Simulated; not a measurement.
# Soft modes of Si

Si (space group I4/mmm, No. 139), with a = 3.254 Å and c = 2.624 Å. The plot shows phonons computed with LDA by linear response on a 4 × 4 × 4 mesh of wavevectors (a plane-wave cutoff of 435 eV and 16 × 16 × 16 k-points).

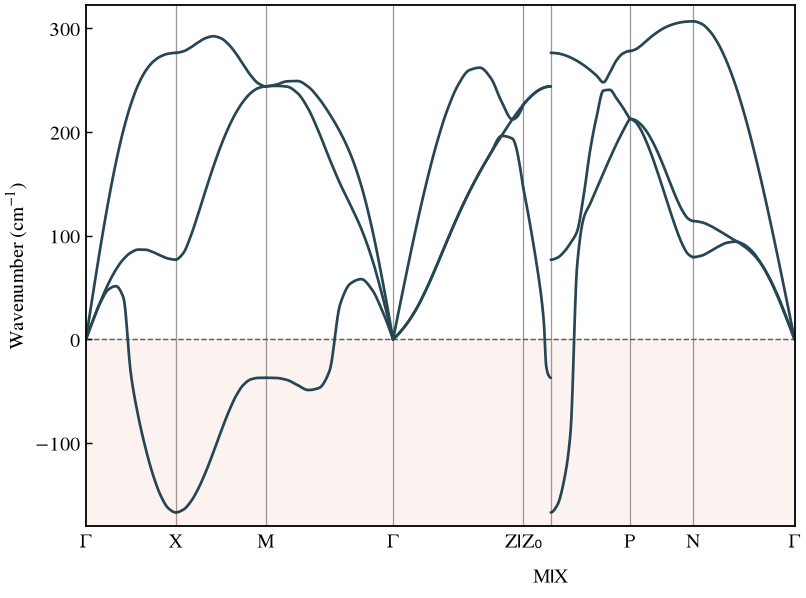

What lies below zero in the plot are imaginary frequencies. One branch dips below zero; the softest mode has 167i cm⁻¹, at X. In the harmonic approximation the energy therefore falls when the atoms are displaced along that mode, so this structure of Si isn't a minimum of the energy with LDA. Interpolated over the whole Brillouin zone, roughly 5 % of the modes are imaginary. Whether the structure survives at higher temperature isn't settled by this: that takes anharmonic calculations.

Si normally takes another structure (Fd3̄m).

The underlying crystal structure is not the ambient form of Si, or its cell was measured under non-ambient conditions.

Cost of the run (DFPT phonons, LDA, Si, 1 atom, k-mesh 16×16×16, cutoff 435.4 eV, q-mesh 4×4×4): 38 s of wall time on 4 threads of Arm Neoverse V2, shared host.
